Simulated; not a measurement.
# C₃H₆N radical: a spread of methods and bases, part 2 of 2

Gaussian basis; the settings change from run to run.

## 6. CAM-B3LYP/cc-pVTZ-DK

This run has finite nuclei, D3(BJ) with three-body dispersion, high accuracy.

Contents of in.yaml:

```yaml
crystal:
  periodic: [false, false, false]
  atoms:
    - {symbol: C, position_ang: [-0.942272, 1.415647, -1.014021]}
    - {symbol: C, position_ang: [-0.066464, 0.623715, -0.286965]}
    - {symbol: N, position_ang: [-0.374733, -0.598008, 0.059361]}
    - {symbol: C, position_ang: [0.601669, -1.327722, 0.808003]}
    - {symbol: H, position_ang: [-1.907179, 1.020531, -1.305662]}
    - {symbol: H, position_ang: [-0.678519, 2.426052, -1.296928]}
    - {symbol: H, position_ang: [0.905732, 1.049897, -0.003437]}
    - {symbol: H, position_ang: [0.854959, -2.248110, 0.270487]}
    - {symbol: H, position_ang: [1.526433, -0.768296, 1.011299]}
    - {symbol: H, position_ang: [0.163474, -1.645005, 1.760761]}
basis:
  gaussian: {orbitals: cc-pVTZ-DK, nuclear_model: gaussian}
magnetization: {spin_polarized: true, initial_magnetization: 1}
hamiltonian: {xc: {name: CAM-B3LYP}, dispersion: d3bjatm}
accuracy: high
```

Started as:

```sh
> dft run in.yaml --threads 4 --pin off --events-out ev --progress --plain --max-ram 10444MiB
```

The program printed:

```text
Functional definition: CAM-B3LYP
  name "CAM-B3LYP"
  cite "Yanai, Tew & Handy, Chem. Phys. Lett. 393, 51 (2004) doi:10.1016/j.cplett.2004.06.011"
  cite "Iikura, Tsuneda, Yanai & Hirao, J. Chem. Phys. 115, 3540 (2001) doi:10.1063/1.1383587"
  cite "Becke, Phys. Rev. A 38, 3098 (1988) doi:10.1103/PhysRevA.38.3098"
  cite "Lee, Yang & Parr, Phys. Rev. B 37, 785 (1988) doi:10.1103/PhysRevB.37.785"
  cite "Vosko, Wilk & Nusair, Can. J. Phys. 58, 1200 (1980) doi:10.1139/p80-159"
  parameter alpha = 0.19
  parameter beta = 0.46
  parameter omega = 0.33/bohr
  parameter ac = 0.81
  # Exact exchange under (alpha + beta erf(omega r))/r, Becke's under what is left of 1/r.
  exchange = (1 - alpha - beta)*b88_x + beta*b88_x_sr(omega) + alpha*exact_x + beta*exact_x_lr(omega)
  correlation = (1 - ac)*vwn5_c + ac*lyp_c
3687 factors; integrals over basis functions are off by at most 5.3e-9 eV
489 factors; integrals over basis functions are off by at most 2.1e-9 eV
mean field evaluation 1: about -4693.2154 eV, gradient 3.2e1 eV
mean field evaluation 2: about -4694.1875 eV, gradient 2.9e1 eV
mean field evaluation 4: about -4697.9916 eV, gradient 1.9e0 eV
mean field evaluation 8: about -4698.1334 eV, gradient 2.6e-1 eV
mean field evaluation 16: about -4698.1347 eV, gradient 1.4e-3 eV
mean field evaluation 32: about -4698.1347 eV, gradient 1.1e-7 eV
mean field -4698.13473979 eV, -172.6532671770 hartree, gradient 6.8e-8 eV, S^2 0.792148; 0 other end points of the search recorded, 0 dependent functions left out
reference -4698.13476018 eV, -172.6532679265 hartree; 16, 15 occupied and 188, 189 virtual orbitals, 3687 factors
Total energy: -4698.24975171 eV, -172.6574937874 hartree
Relativity: scalar
```

It took 13 s on 4 threads of Arm Neoverse V1, shared host; peak memory 1.4 GiB.

⟨S²⟩ 0.792.

## 7. wB97X/def2-mTZVPP

in.yaml: that of step 6 with these lines changed.

```diff
@@ -14,5 +14,4 @@
 basis:
-  gaussian: {orbitals: cc-pVTZ-DK, nuclear_model: gaussian}
+  gaussian: {orbitals: def2-mTZVPP}
 magnetization: {spin_polarized: true, initial_magnetization: 1}
-hamiltonian: {xc: {name: CAM-B3LYP}, dispersion: d3bjatm}
-accuracy: high
+hamiltonian: {xc: {name: wB97X}}
```

Launched as before.

The program printed:

```text
Functional definition: wB97X
  name "wB97X"
  cite "Chai & Head-Gordon, J. Chem. Phys. 128, 084106 (2008) doi:10.1063/1.2834918"
  cite "Becke, J. Chem. Phys. 107, 8554 (1997) doi:10.1063/1.475007"
  parameter omega = 0.3/bohr
  parameter cx = 0.157706
  parameter cx1 = 0.726479
  parameter cx2 = 1.04760
  parameter cx3 = -5.70635
  parameter cx4 = 13.2794
  parameter css1 = -4.33879
  parameter css2 = 18.2308
  parameter css3 = -31.7430
  parameter css4 = 17.2901
  parameter cos1 = 2.37031
  parameter cos2 = -11.3995
  parameter cos3 = 6.58405
  parameter cos4 = -3.78132
  # The coefficients of nought are those of the uniform gas.
  exchange = spin_sum(e_x_unif_sr(omega)*poly(b97_u_x, 1 - cx, cx1, cx2, cx3, cx4)) + cx*exact_x_sr(omega)
      + exact_x_lr(omega)
  correlation = spin_sum(e_c_pw_same_spin*poly(b97_u_same, 1, css1, css2, css3, css4))
      + integral(e_c_pw_opposite_spin*poly(b97_u_opposite, 1, cos1, cos2, cos3, cos4))
1054 factors; their error is unknown
239 factors; integrals over basis functions are off by at most 7.4e-6 eV
mean field evaluation 1: about -4693.5837 eV, gradient 2.7e1 eV
mean field evaluation 2: about -4694.7877 eV, gradient 2.4e1 eV
mean field evaluation 4: about -4697.1203 eV, gradient 1.5e0 eV
mean field evaluation 8: about -4697.1618 eV, gradient 9.7e-2 eV
mean field evaluation 16: about -4697.1492 eV, gradient 2.1e-3 eV
mean field -4697.14917276 eV, -172.6170482569 hartree, gradient 7.6e-5 eV, S^2 0.796680; 0 other end points of the search recorded, 0 dependent functions left out
reference -4697.14914787 eV, -172.6170473422 hartree; 16, 15 occupied and 95, 96 virtual orbitals, 1054 factors
Total energy: -4697.14914787 eV, -172.6170473422 hartree
```

It took 4.2 s on 4 threads of Arm Neoverse V1, shared host.

⟨S²⟩ 0.797.

## 8. r2SCANh/def2-TZVP

Options: D3(BJ) dispersion, the search for lower states set to off.

in.yaml: that of step 7 with these lines changed.

```diff
@@ -14,4 +14,6 @@
 basis:
-  gaussian: {orbitals: def2-mTZVPP}
+  gaussian: {orbitals: def2-TZVP}
 magnetization: {spin_polarized: true, initial_magnetization: 1}
-hamiltonian: {xc: {name: wB97X}}
+hamiltonian: {xc: {name: r2SCANh}, dispersion: d3bj}
+scf: {lower_state_search: off}
+output: {forces: true}
```

The command is unchanged.

The program printed:

```text
Warning: the engine holds no damping parameters fitted to this dispersion correction and functional, so the run takes those fitted to r2scanh beside the three-body term, which d3bj leaves out (hamiltonian.dispersion, under Limitations)
Functional definition: r2SCANh
  name "r2SCANh"
  cite "Bursch, Neugebauer, Ehlert & Grimme, J. Chem. Phys. 156, 134105 (2022) doi:10.1063/5.0086040"
  cite "Furness, Kaplan, Ning, Perdew & Sun, J. Phys. Chem. Lett. 11, 8208 (2020) doi:10.1021/acs.jpclett.0c02405"
  cite "Furness, Kaplan, Ning, Perdew & Sun, J. Phys. Chem. Lett. 11, 9248 (2020) doi:10.1021/acs.jpclett.0c03077"
  parent r2scan
  parameter a = 0.1
  parameter k0 = 0.174
  parameter k1 = 0.065
  parameter a1 = 4.9479
  exchange = (1 - a)*r2scan_x(k0 = k0, k1 = k1, a1 = a1) + a*exact_x
  correlation = r2scan_c
these checks for a lower state are left out or cut short: stability, starts, cluster_reference, orbital_swaps, neighbouring_geometries, increment
959 factors; their error is unknown
mean field evaluation 1: about -4688.1008 eV, gradient 4.0e1 eV
mean field evaluation 2: about -4684.7829 eV, gradient 4.7e1 eV
mean field evaluation 4: about -4695.6765 eV, gradient 3.3e0 eV
mean field evaluation 8: about -4695.7459 eV, gradient 2.4e-1 eV
mean field evaluation 16: about -4695.7225 eV, gradient 7.2e-4 eV
mean field -4695.72250390 eV, -172.5646191435 hartree, gradient 1.8e-6 eV, S^2 0.801657; 0 other end points of the search recorded, 0 dependent functions left out
the calculation of the forces begins
reference -4695.72251587 eV, -172.5646195832 hartree; 16, 15 occupied and 144, 145 virtual orbitals, 959 factors
Total energy: -4695.76760571 eV, -172.5662766043 hartree
Atom 0 at    -0.942272     1.415647    -1.014021 Å, force    -0.084115     0.080751    -0.071010 eV/Å
Atom 1 at    -0.066464     0.623715    -0.286965 Å, force     0.082015     0.080025     0.007882 eV/Å
Atom 2 at    -0.374733    -0.598008     0.059361 Å, force    -0.080843    -0.061827    -0.012403 eV/Å
Atom 3 at     0.601669    -1.327722     0.808003 Å, force     0.096105    -0.084817     0.081751 eV/Å
Atom 4 at    -1.907179     1.020531    -1.305662 Å, force     0.058061     0.020520     0.017910 eV/Å
Atom 5 at    -0.678519     2.426052    -1.296928 Å, force    -0.013932    -0.065643     0.020489 eV/Å
Atom 6 at     0.905732     1.049897    -0.003437 Å, force    -0.020196    -0.013243    -0.006542 eV/Å
Atom 7 at     0.854959    -2.248110     0.270487 Å, force    -0.018074     0.050335     0.029165 eV/Å
Atom 8 at     1.526433    -0.768296     1.011299 Å, force    -0.037663    -0.022160    -0.009822 eV/Å
Atom 9 at     0.163474    -1.645005     1.760761 Å, force     0.018643     0.016059    -0.057420 eV/Å
Dipole moment:     0.223564     0.156727     0.041721 e Å
Checks for a lower state left out: stability, starts, cluster_reference, orbital_swaps, neighbouring_geometries, increment
```

Run time: 3 s. Hardware: 4 threads of Arm Neoverse V1, shared host.

Largest force 0.152 eV/Å, dipole 1.33 D, ⟨S²⟩ 0.802.

## 9. r2SCANh/def2-mTZVPP

This run has high accuracy.

in.yaml: that of step 8 with these lines changed.

```diff
@@ -14,6 +14,5 @@
 basis:
-  gaussian: {orbitals: def2-TZVP}
+  gaussian: {orbitals: def2-mTZVPP}
 magnetization: {spin_polarized: true, initial_magnetization: 1}
-hamiltonian: {xc: {name: r2SCANh}, dispersion: d3bj}
-scf: {lower_state_search: off}
-output: {forces: true}
+hamiltonian: {xc: {name: r2SCANh}}
+accuracy: high
```

Launched as before.

The program printed:

```text
Functional definition: r2SCANh
  name "r2SCANh"
  cite "Bursch, Neugebauer, Ehlert & Grimme, J. Chem. Phys. 156, 134105 (2022) doi:10.1063/5.0086040"
  cite "Furness, Kaplan, Ning, Perdew & Sun, J. Phys. Chem. Lett. 11, 8208 (2020) doi:10.1021/acs.jpclett.0c02405"
  cite "Furness, Kaplan, Ning, Perdew & Sun, J. Phys. Chem. Lett. 11, 9248 (2020) doi:10.1021/acs.jpclett.0c03077"
  parent r2scan
  parameter a = 0.1
  parameter k0 = 0.174
  parameter k1 = 0.065
  parameter a1 = 4.9479
  exchange = (1 - a)*r2scan_x(k0 = k0, k1 = k1, a1 = a1) + a*exact_x
  correlation = r2scan_c
2463 factors; integrals over basis functions are off by at most 1.8e-8 eV
mean field evaluation 1: about -4688.0199 eV, gradient 3.9e1 eV
mean field evaluation 2: about -4683.2370 eV, gradient 5.0e1 eV
mean field evaluation 4: about -4695.3205 eV, gradient 2.9e0 eV
mean field evaluation 8: about -4695.4783 eV, gradient 2.0e-1 eV
mean field evaluation 16: about -4695.4790 eV, gradient 2.3e-4 eV
mean field -4695.47899772 eV, -172.5556704561 hartree, gradient 4.3e-8 eV, S^2 0.801053; 0 other end points of the search recorded, 0 dependent functions left out
reference -4695.47899952 eV, -172.5556705223 hartree; 16, 15 occupied and 95, 96 virtual orbitals, 2463 factors
Total energy: -4695.47899952 eV, -172.5556705223 hartree
```

Wall time 7 s (4 threads of Arm Neoverse V1, shared host); peak memory 0.66 GiB.

⟨S²⟩ 0.801.

## 10. BHLYP/6-31++G**

Set apart from the defaults: D3(BJ) dispersion.

in.yaml: that of step 9 with these lines changed.

```diff
@@ -14,5 +14,5 @@
 basis:
-  gaussian: {orbitals: def2-mTZVPP}
+  gaussian: {orbitals: "6-31++G**"}
 magnetization: {spin_polarized: true, initial_magnetization: 1}
-hamiltonian: {xc: {name: r2SCANh}}
-accuracy: high
+hamiltonian: {xc: {name: BHLYP}, dispersion: d3bj}
+output: {forces: true}
```

The command is unchanged.

The program printed:

```text
Functional definition: BHLYP
  name "BHLYP"
  cite "Becke, J. Chem. Phys. 98, 1372 (1993) doi:10.1063/1.464304"
  cite "Becke, Phys. Rev. A 38, 3098 (1988) doi:10.1103/PhysRevA.38.3098"
  cite "Lee, Yang & Parr, Phys. Rev. B 37, 785 (1988) doi:10.1103/PhysRevB.37.785"
  parameter a = 0.5
  exchange = (1 - a)*b88_x + a*exact_x
  correlation = lyp_c
1024 factors; integrals over basis functions are off by at most 1.0e-3 eV
mean field evaluation 1: about -4688.7216 eV, gradient 3.3e1 eV
mean field evaluation 2: about -4690.1006 eV, gradient 3.0e1 eV
mean field evaluation 4: about -4694.3857 eV, gradient 2.0e0 eV
mean field evaluation 8: about -4694.4766 eV, gradient 1.2e-1 eV
mean field evaluation 16: about -4694.4768 eV, gradient 2.4e-4 eV
mean field -4694.47679396 eV, -172.5188401474 hartree, gradient 7.3e-5 eV, S^2 0.818451; 0 other end points of the search recorded, 0 dependent functions left out
the calculation of the forces begins
reference -4694.47701663 eV, -172.5188483303 hartree; 16, 15 occupied and 96, 97 virtual orbitals, 1024 factors
Total energy: -4694.68084982 eV, -172.5263390618 hartree
Atom 0 at    -0.942272     1.415647    -1.014021 Å, force    -0.149462     0.097236    -0.108180 eV/Å
Atom 1 at    -0.066464     0.623715    -0.286965 Å, force     0.238625     0.257376     0.010092 eV/Å
Atom 2 at    -0.374733    -0.598008     0.059361 Å, force    -0.048000    -0.012527    -0.017111 eV/Å
Atom 3 at     0.601669    -1.327722     0.808003 Å, force     0.205393    -0.301776     0.220973 eV/Å
Atom 4 at    -1.907179     1.020531    -1.305662 Å, force     0.207286     0.094240     0.057921 eV/Å
Atom 5 at    -0.678519     2.426052    -1.296928 Å, force    -0.056192    -0.207744     0.057914 eV/Å
Atom 6 at     0.905732     1.049897    -0.003437 Å, force    -0.252113    -0.119294    -0.072478 eV/Å
Atom 7 at     0.854959    -2.248110     0.270487 Å, force    -0.036537     0.210502     0.092131 eV/Å
Atom 8 at     1.526433    -0.768296     1.011299 Å, force    -0.200771    -0.114015    -0.048863 eV/Å
Atom 9 at     0.163474    -1.645005     1.760761 Å, force     0.091771     0.096002    -0.192398 eV/Å
Dipole moment:     0.262115     0.182424     0.049392 e Å
```

It took 2.2 s on 4 threads of Arm Neoverse V1, shared host.

Largest force 0.427 eV/Å, dipole 1.55 D, ⟨S²⟩ 0.818.

## 11. The runs in one table

| level | charge | multiplicity | geometry | functions | energy (eV) | time |
| --- | --- | --- | --- | --- | --- | --- |
| r2SCAN50/x2c-TZVPPall | 0 | 2 | scaled | 208 | -4696.500 | 4.5 s |
| wB97/STO-3G | 0 | 2 | relaxed | 26 | -4638.064 | 1.3 s |
| r2SCAN0/aug-cc-pVTZ | 0 | 2 | shaken | 322 | -4693.974 | 13 s |
| revPBE0/cc-pVTZ | 0 | 2 | relaxed | 204 | -4696.952 | 3.3 s |
| CAM-B3LYP/cc-pVTZ-DK | 0 | 2 | relaxed | 204 | -4698.250 | 13 s |
| wB97X/def2-mTZVPP | 0 | 2 | relaxed | 111 | -4697.149 | 4.2 s |
| r2SCANh/def2-TZVP | 0 | 2 | relaxed | 160 | -4695.768 | 3 s |
| r2SCANh/def2-mTZVPP | 0 | 2 | relaxed | 111 | -4695.479 | 7 s |
| BHLYP/6-31++G** | 0 | 2 | relaxed | 112 | -4694.681 | 2.2 s |

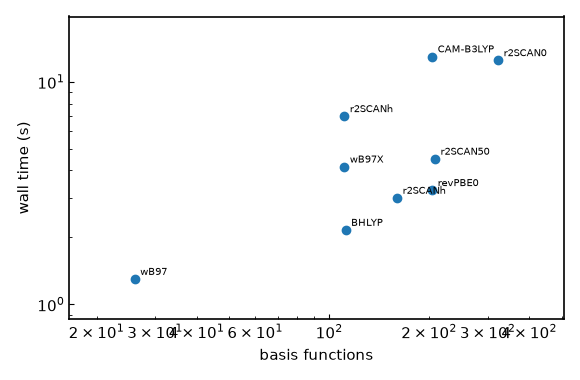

Wall time against the number of basis functions (shared host).

## 12. Results

What follows sums up all 2 parts.

| quantity | value |
| --- | --- |
| runs | 9 |
| quickest | wB97/STO-3G, 1.3 s |
| slowest | CAM-B3LYP/cc-pVTZ-DK, 13 s |
| spread of total energies, same state and geometry | 60.2 eV |
| dipole, same state and geometry | 1.30 to 1.55 D |

**Reading.** CAM-B3LYP/cc-pVTZ-DK took 10 times as long as wB97/STO-3G. The jobs differ in tasks and options as well as level. The totals spread over 60 eV; they can't be compared across methods or bases. At the PBE0-D4/def2-TZVP geometry and in the same state, runs without warnings or point charges leave forces up to 0.43 eV/Å (BHLYP/6-31++G**), against 6.9 eV/Å where the atoms were moved. At that geometry and state the dipole changes by 19 % between the lowest and highest value.
